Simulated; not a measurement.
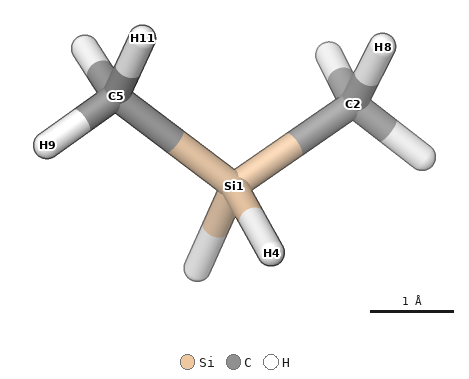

**Figure 1.** The structure as given in the input (stick view, seen at a tilt; atoms are numbered from 1 in the order of the input).

Geometry relaxation of C2H8Si

C2H8Si, computed with RKS PBE0-D4/def2-TZVP.

Figures and captions count atoms from 1; the log counts them from 0 in places.

The input
```yaml
crystal:
  periodic: [false, false, false]
  atoms:
    - {symbol: Si, position_ang: [-0.909728, -0.311473, -0.418769]}
    - {symbol: C, position_ang: [0.273782, -1.719031, -0.095583]}
    - {symbol: H, position_ang: [-2.090393, -0.791875, -1.192861]}
    - {symbol: H, position_ang: [-1.450325, 0.185671, 0.888885]}
    - {symbol: C, position_ang: [-0.085143, 1.106429, -1.313922]}
    - {symbol: H, position_ang: [-0.219650, -2.537706, 0.432999]}
    - {symbol: H, position_ang: [0.670496, -2.114054, -1.034291]}
    - {symbol: H, position_ang: [1.111759, -1.371247, 0.513287]}
    - {symbol: H, position_ang: [-0.781177, 1.931752, -1.479925]}
    - {symbol: H, position_ang: [0.293162, 0.783212, -2.286993]}
    - {symbol: H, position_ang: [0.757528, 1.475595, -0.724500]}
basis:
  gaussian: {orbitals: def2-TZVP}
hamiltonian: {xc: pbe0, dispersion: d4}
relax: {f_tol: 0.005, max_steps: 200}
```

Command:
```bash
dft run in.yaml --threads 8 --pin off --events-out ev --progress --plain --max-ram 19148MiB
```

Output
```
Functional definition: PBE0
  name "PBE0"
  cite "Adamo & Barone, J. Chem. Phys. 110, 6158 (1999) doi:10.1063/1.478522"
  cite "Perdew, Burke & Ernzerhof, Phys. Rev. Lett. 77, 3865 (1996) doi:10.1103/PhysRevLett.77.3865"
  parent pbe
  parameter a = 0.25
  parameter kappa = 0.804
  parameter beta = 0.06672455060314922
  exchange = (1 - a)*pbe_x(kappa = kappa, mu = beta*pi^2/3) + a*exact_x
  correlation = pbe_c(beta = beta)
980 factors; their error is unknown
mean field evaluation 1: about -10068.4821 eV, gradient 6.4e1 eV
mean field evaluation 2: about -10065.6478 eV, gradient 6.7e1 eV
mean field evaluation 4: about -10077.5483 eV, gradient 1.3e0 eV
mean field evaluation 8: about -10077.5762 eV, gradient 2.9e-1 eV
mean field evaluation 16: about -10077.5763 eV, gradient 5.0e-6 eV
mean field -10077.57629139 eV, -370.3440978822 hartree, gradient 5.0e-6 eV, S^2 0.000000; 0 other end points of the search recorded, 0 dependent functions left out
the calculation of the forces begins
reference -10077.57632280 eV, -370.3440990362 hartree; 17, 17 occupied and 130, 130 virtual orbitals, 980 factors
relax step   1: F+E_penalty+E_count = -10077.72173677 eV  Δ(F+E_penalty+E_count) = +0.000e0 eV  max|allowed force component| = 2.817e-1 eV/Å  Δτ_max = 0.0000 Å  (25 SCF iters, accepted)
these checks for a lower state are left out or cut short: starts, cluster_reference, orbital_swaps, neighbouring_geometries, increment
980 factors; their error is unknown
mean field -10077.57981599 eV, -370.3442274086 hartree, gradient 5.1e-6 eV, S^2 0.000000; 0 other end points of the search recorded, 0 dependent functions left out
the calculation of the forces begins
reference -10077.57984742 eV, -370.3442285637 hartree; 17, 17 occupied and 130, 130 virtual orbitals, 980 factors
relax step   2: F+E_penalty+E_count = -10077.72538173 eV  Δ(F+E_penalty+E_count) = -3.645e-3 eV  max|allowed force component| = 5.022e-2 eV/Å  Δτ_max = 0.0185 Å  (29 SCF iters, accepted)
these checks for a lower state are left out or cut short: starts, cluster_reference, orbital_swaps, neighbouring_geometries, increment
980 factors; their error is unknown
mean field -10077.58037699 eV, -370.3442480250 hartree, gradient 5.1e-6 eV, S^2 0.000000; 0 other end points of the search recorded, 0 dependent functions left out
the calculation of the forces begins
reference -10077.58040842 eV, -370.3442491800 hartree; 17, 17 occupied and 130, 130 virtual orbitals, 980 factors
relax step   3: F+E_penalty+E_count = -10077.72581251 eV  Δ(F+E_penalty+E_count) = -4.308e-4 eV  max|allowed force component| = 5.678e-3 eV/Å  Δτ_max = 0.0088 Å  (30 SCF iters, accepted)
these checks for a lower state are left out or cut short: starts, cluster_reference, orbital_swaps, neighbouring_geometries, increment
980 factors; their error is unknown
mean field evaluation 32: about -10077.5574 eV, gradient 2.2e-4 eV
mean field -10077.58045841 eV, -370.3442510173 hartree, gradient 5.1e-6 eV, S^2 0.000000; 0 other end points of the search recorded, 0 dependent functions left out
the calculation of the forces begins
reference -10077.58048984 eV, -370.3442521723 hartree; 17, 17 occupied and 130, 130 virtual orbitals, 980 factors
relax step   4: F+E_penalty+E_count = -10077.72585950 eV  Δ(F+E_penalty+E_count) = -4.699e-5 eV  max|allowed force component| = 1.506e-3 eV/Å  Δτ_max = 0.0049 Å  (30 SCF iters, accepted)
```

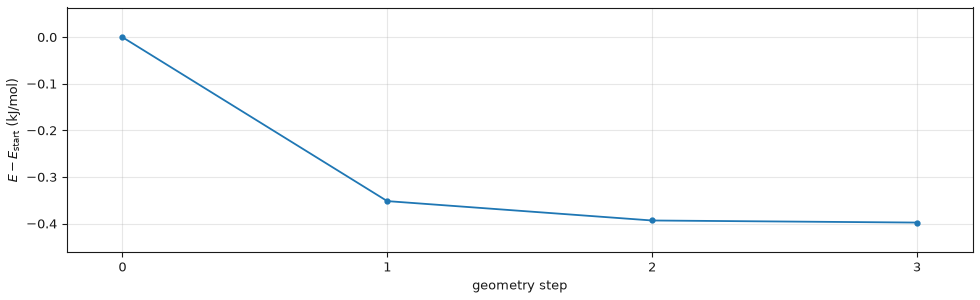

**Figure 2.** Progress of the relaxation, step by step (the first geometry is step 0 here and step 1 in the log).

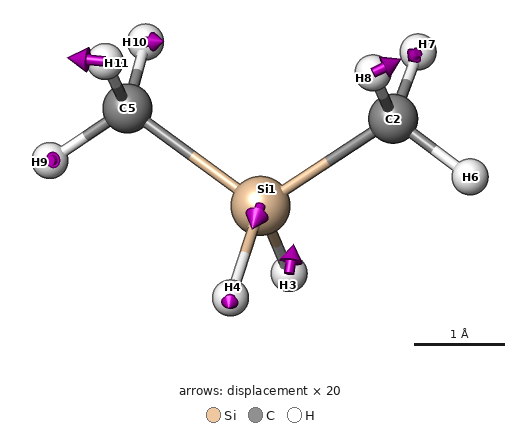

**Figure 3.** The starting structure with the displacements as pink arrows, magnified 20 times (ball-and-stick view, seen at a tilt). The two geometries are laid on each other by the best rigid fit. The energy falls by 0.40 kJ/mol in 3 geometry steps. Largest force component: 0.28 eV/Å at the start, 0.0015 eV/Å at the end. The largest move after the best rigid fit is that of H11, 0.022 Å. Largest moves by element: H 0.022 Å, Si 0.018 Å, C 0.004 Å. Among the contacts that change: Si1–H4 1.500 → 1.491 Å, Si1–C2 1.867 → 1.872 Å. (Atoms are counted from 1 in the order of the input.)

```
980 factors; their error is unknown
mean field -10077.58045841 eV, -370.3442510173 hartree, gradient 1.7e-5 eV, S^2 0.000000; 1 other end points of the search recorded, 0 dependent functions left out
the calculation of the forces begins
reference -10077.58048984 eV, -370.3442521722 hartree; 17, 17 occupied and 130, 130 virtual orbitals, 980 factors
Total energy: -10077.72589092 eV, -370.3495955635 hartree
Atom 0 at    -0.917694    -0.304887    -0.403897 Å, force     0.000755    -0.000143    -0.000254 eV/Å
Atom 1 at     0.271625    -1.717249    -0.095974 Å, force    -0.001506    -0.000450     0.000145 eV/Å
Atom 2 at    -2.076994    -0.795427    -1.203659 Å, force     0.001456     0.000372     0.000389 eV/Å
Atom 3 at    -1.452942     0.187813     0.898006 Å, force     0.000430    -0.000475    -0.001036 eV/Å
Atom 4 at    -0.084692     1.105052    -1.310629 Å, force    -0.001264     0.000759    -0.000097 eV/Å
Atom 5 at    -0.220910    -2.537461     0.431232 Å, force     0.000116     0.000398     0.000013 eV/Å
Atom 6 at     0.663218    -2.109240    -1.038063 Å, force    -0.000467     0.000380     0.000371 eV/Å
Atom 7 at     1.118912    -1.387512     0.510552 Å, force     0.000242     0.000054    -0.000326 eV/Å
Atom 8 at    -0.783338     1.926214    -1.486459 Å, force     0.000553    -0.000963     0.000400 eV/Å
Atom 9 at     0.296551     0.773699    -2.279850 Å, force    -0.000220    -0.000206     0.000664 eV/Å
Atom 10 at     0.756575     1.496270    -0.732932 Å, force    -0.000095     0.000274    -0.000267 eV/Å
Dipole moment:     0.162060    -0.000209    -0.048016 e Å
```

Trajectory as extended XYZ (Å, eV, eV/Å), 4 frames, from step=1 to step=4
```
11
Properties=species:S:1:pos:R:3:forces:R:3 step=1 energy=-10077.72174
Si   -0.9097   -0.3115   -0.4188   -0.2817   0.1089   0.2369
C     0.2738   -1.7190   -0.0956    0.0167  -0.0131  -0.0664
H    -2.0904   -0.7919   -1.1929    0.0433  -0.0290  -0.0571
H    -1.4503    0.1857    0.8889    0.0755  -0.0375  -0.0966
C    -0.0851    1.1064   -1.3139    0.0266  -0.0628  -0.0427
H    -0.2197   -2.5377    0.4330    0.0081   0.0186   0.0116
H     0.6705   -2.1141   -1.0343    0.0331  -0.0099   0.0185
H     1.1118   -1.3712    0.5133    0.0257  -0.0453   0.0009
H    -0.7812    1.9318   -1.4799    0.0146  -0.0063   0.0293
H     0.2932    0.7832   -2.2870    0.0246   0.0203  -0.0004
H     0.7575    1.4756   -0.7245    0.0135   0.0561  -0.0339
11
Properties=species:S:1:pos:R:3:forces:R:3 step=2 energy=-10077.72538
Si   -0.9208   -0.3059   -0.4051   -0.0277   0.0122   0.0125
C     0.2710   -1.7137   -0.0989    0.0054  -0.0188   0.0116
H    -2.0811   -0.7977   -1.2035    0.0014   0.0089   0.0137
H    -1.4494    0.1902    0.9017    0.0078  -0.0205  -0.0502
C    -0.0845    1.1006   -1.3113   -0.0006   0.0070   0.0010
H    -0.2205   -2.5346    0.4275    0.0081  -0.0128   0.0107
H     0.6682   -2.1055   -1.0388   -0.0053   0.0086   0.0008
H     1.1133   -1.3766    0.5103    0.0104  -0.0159   0.0042
H    -0.7806    1.9242   -1.4833    0.0044   0.0200  -0.0022
H     0.2973    0.7731   -2.2816   -0.0051  -0.0073   0.0075
H     0.7573    1.4833   -0.7286    0.0012   0.0186  -0.0097
11
Properties=species:S:1:pos:R:3:forces:R:3 step=3 energy=-10077.72581
Si   -0.9189   -0.3055   -0.4050   -0.0005   0.0006  -0.0050
C     0.2711   -1.7166   -0.0968    0.0052  -0.0008   0.0040
H    -2.0797   -0.7962   -1.2026    0.0015   0.0020   0.0009
H    -1.4502    0.1885    0.8978   -0.0053  -0.0006   0.0007
C    -0.0851    1.1039   -1.3114    0.0057  -0.0013   0.0050
H    -0.2203   -2.5376    0.4299   -0.0018  -0.0026   0.0023
H     0.6662   -2.1082   -1.0375   -0.0021   0.0013  -0.0029
H     1.1160   -1.3840    0.5115    0.0028  -0.0039   0.0002
H    -0.7819    1.9268   -1.4852   -0.0034   0.0042  -0.0010
H     0.2966    0.7746   -2.2810   -0.0018  -0.0030  -0.0005
H     0.7565    1.4916   -0.7316   -0.0003   0.0041  -0.0038
11
Properties=species:S:1:pos:R:3:forces:R:3 step=4 energy=-10077.72586
Si   -0.9177   -0.3049   -0.4039    0.0008  -0.0001  -0.0003
C     0.2716   -1.7172   -0.0960   -0.0015  -0.0004   0.0001
H    -2.0770   -0.7954   -1.2037    0.0015   0.0004   0.0004
H    -1.4529    0.1878    0.8980    0.0004  -0.0005  -0.0010
C    -0.0847    1.1051   -1.3106   -0.0013   0.0008  -0.0001
H    -0.2209   -2.5375    0.4312    0.0001   0.0004   0.0000
H     0.6632   -2.1092   -1.0381   -0.0005   0.0004   0.0004
H     1.1189   -1.3875    0.5106    0.0002   0.0001  -0.0003
H    -0.7833    1.9262   -1.4865    0.0006  -0.0010   0.0004
H     0.2966    0.7737   -2.2799   -0.0002  -0.0002   0.0007
H     0.7566    1.4963   -0.7329   -0.0001   0.0003  -0.0003
```

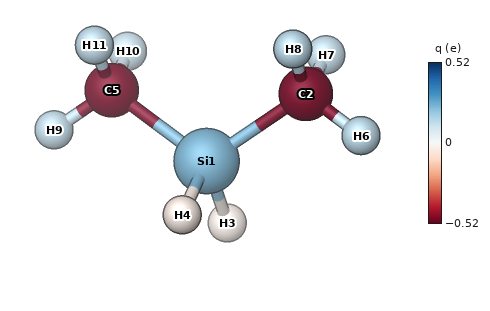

**Figure 4.** Mulliken charges, as the colour of each atom (ball-and-stick view, seen at a tilt; atoms are numbered from 1 in the order of the input; Mulliken charges depend strongly on the basis). By element: Si +0.25, C −0.50 and H −0.04 to +0.14 e.

Results in brief

```tsv
quantity	value
outcome	converged
total energy	−10077.7259 eV
mean-field energy	−10077.5805 eV
dispersion energy	−0.1454 eV
SCF solution under orbital rotations	stable
largest force (length of the vector) at the end	0.002 eV/Å
dipole moment	0.81 D
hardware	8 threads of Intel Xeon @ 2.50GHz, 180 GiB of memory available, shared host
wall time	11 s (CPU time 53 s)
peak memory	0.54 GiB
```
